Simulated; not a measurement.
# Co2Ge: short molecular dynamics

This session takes Co2Ge and sets out to relax the cell and run short molecular dynamics at set temperatures.

Program: an electronic-structure code. Level of theory: DFT PBEsol, scalar-relativistic, plane waves, PAW. These are calculated values, not measurements.

## 1. The structure to begin with

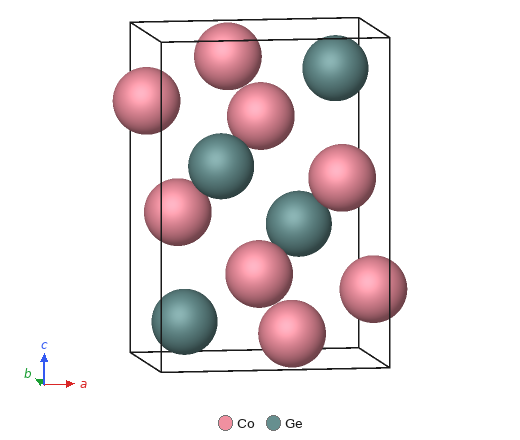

The starting structure, seen slightly off an axis (cobalt pink, germanium teal).

Coordinates:

```
Co Ge
1.0
     4.98848    0.00000    0.00000
     0.00000    3.81633    0.00000
     0.00000    0.00000    7.14423
Co Ge
8 4
Direct
  0.32576 0.25000 0.93750
  0.82576 0.25000 0.56250
  0.67424 0.75000 0.06250
  0.17424 0.75000 0.43750
  0.96247 0.25000 0.22356
  0.46247 0.25000 0.27644
  0.03753 0.75000 0.77644
  0.53753 0.75000 0.72356
  0.29635 0.25000 0.60505
  0.79635 0.25000 0.89495
  0.70365 0.75000 0.39495
  0.20365 0.75000 0.10505
```

Source of the structure: the Materials Project (structure only).

## 2. A first look at the start

Contents of input.yaml:

```yaml
crystal:
  lattice:
    - [4.98848386, 0.0, 0.0]
    - [0.0, 3.816331, 0.0]
    - [0.0, 0.0, 7.14423424]
  atoms:
    - { symbol: Co, position: [0.32575797, 0.25, 0.93750488], spin: 3.0 }
    - { symbol: Co, position: [0.82575797, 0.25, 0.56249512], spin: 3.0 }
    - { symbol: Co, position: [0.67424203, 0.75, 0.06249512], spin: 3.0 }
    - { symbol: Co, position: [0.17424203, 0.75, 0.43750488], spin: 3.0 }
    - { symbol: Co, position: [0.96246901, 0.25, 0.22356088], spin: 3.0 }
    - { symbol: Co, position: [0.46246901, 0.25, 0.27643912], spin: 3.0 }
    - { symbol: Co, position: [0.03753099, 0.75, 0.77643912], spin: 3.0 }
    - { symbol: Co, position: [0.53753099, 0.75, 0.72356088], spin: 3.0 }
    - { symbol: Ge, position: [0.29634793, 0.25, 0.60504554] }
    - { symbol: Ge, position: [0.79634793, 0.25, 0.89495446] }
    - { symbol: Ge, position: [0.70365207, 0.75, 0.39495446] }
    - { symbol: Ge, position: [0.20365207, 0.75, 0.10504554] }
basis:
  ecutwfc: 420
kpoints:
  mp_grid: { grid: [4, 6, 4] }
hamiltonian:
  xc: pbesol
scf:
  occupations: { method: gaussian, width: 0.1 }
  lower_state_search: "off"
output:
  forces: true
  stress: true
  eigenvalues: true
  populations: true
magnetization:
  spin_polarized: true
```

Launch:

```sh
> dft run input.yaml --threads 4 --pin off --max-ram 9216MiB --backend cpu --events-out ev --progress --plain --runs-dir out
```

Output (excerpt; [...] marks lines left out):

```text
[...]
SCF converged after 19 iterations
Magnetization: 4.0896 μB (98.0448 up, 93.9552 down)
Absolute magnetization: 4.8281 μB (∫|ρ↑−ρ↓|, with the PAW one-centre terms)
Spin contamination: 0.0725 ħ² per cell (⟨S²⟩ above its minimum at these occupations)
[...]
Free energy (F): -57760.386199 eV
[...]
E sigma→0 (E₀):  -57760.355343 eV
Entropy (-TS):   -0.061712 eV (-5.143 meV/atom)
Fermi energy:    18.313456 eV
[...]
--- Forces (eV/Å), atoms counted from 1 ---
  atom   1  Co    -0.06741286    -0.00000000    -0.10553857
  atom   2  Co    -0.06741286    -0.00000000     0.10553857
  atom   3  Co     0.06741286    -0.00000000     0.10553857
[...]
--- Stress (GPa, compression-positive) ---
       -3.910227       0.000000       0.000000
        0.000000      -5.378525       0.000000
        0.000000       0.000000      -3.794308
  P = ⅓ Tr σ = -4.3610 GPa (-43.610 kbar)
--- Band table (eV; the first three rows and the last of 72) ---
[...]
--- Löwdin populations: 12 sites ---
  site symbol       q [e]    m [muB]
     0     Co     16.6150     0.4320
     1     Co     16.6150     0.4320
     2     Co     16.6150     0.4320
     3     Co     16.6150     0.4320
     4     Co     16.5867     0.6764
     5     Co     16.5867     0.6764
     6     Co     16.5867     0.6764
     7     Co     16.5867     0.6764
     8     Ge     14.4411    -0.0585
     9     Ge     14.4411    -0.0585
    10     Ge     14.4411    -0.0585
    11     Ge     14.4411    -0.0585
  spilling = 0.007442 (of n_electrons = 192.000000)
```

It took 82 s on 4 threads of Intel Xeon at 2.50GHz (Skylake/Cascade Lake), shared host; peak memory 1.3 GiB.

Site by site:

```csv
atom,moment in the atom's sphere (μB),Löwdin electrons
Co1,0.43,16.61
Co2,0.43,16.61
Co3,0.43,16.61
Co4,0.43,16.61
Co5,0.67,16.59
Co6,0.67,16.59
Co7,0.67,16.59
Co8,0.67,16.59
Ge9,-0.02,14.44
Ge10,-0.02,14.44
Ge11,-0.02,14.44
Ge12,-0.02,14.44
```

The Löwdin counts miss 1.43 of the 192 electrons, which the atomic orbitals do not span, so they are no charges.

From the probe: pressure -4.4 GPa, largest force 0.20 eV/Å, gap on this mesh none (metal). The gap decides the next run's mesh: 8×10×6 points.

(Continued in part 2 of 3.)
